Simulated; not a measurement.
# Band structure of Zn₂SeS

Zn₂SeS, trigonal, space group R3m (No. 160), with a = 3.860 Å and c = 18.936 Å. The plot shows bands calculated with the PBEsol functional (a plane-wave cutoff of 1170 eV and 9 × 9 × 9 k-points). Dots are the computed points. Zero is the top of the valence band.

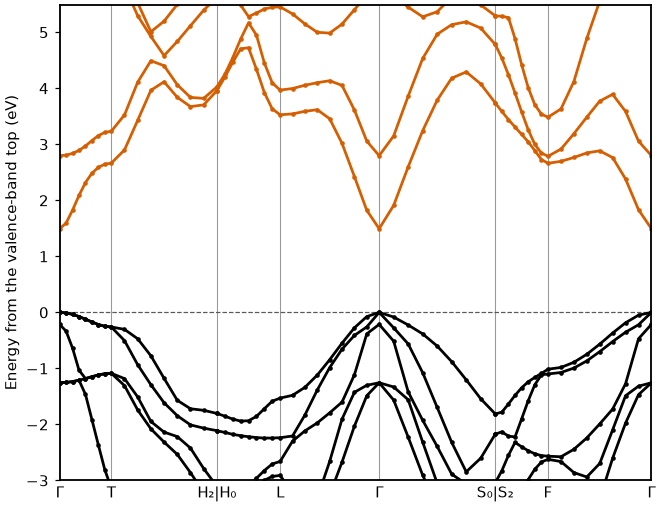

## Read from the plot

1. Where on the path is the highest filled state?
2. Where does the lowest empty state lie?
3. Is the gap on this path direct, and how large is it?

## Answers

1. At Γ.
2. At Γ.
3. Direct, 1.49 eV.

PBEsol as a rule gives too small a gap, so the measured one is probably larger. Spin–orbit coupling isn't included. Whether Zn₂SeS takes this structure at room conditions isn't tested here.

What the underlying runs cost (PBEsol+D4, Zn2SeS, 4 atoms, k-mesh 9×9×9, cutoff 1170.1 eV), all on 2 threads of Intel Xeon Platinum 8488C (Sapphire Rapids), shared host:

| run | dense mesh | wall time |
| --- | --- | --- |
| SCF | – | 34 s |
| SCF, dense-mesh levels and bands, from a saved state | 18×18×18 | 3.5 min |
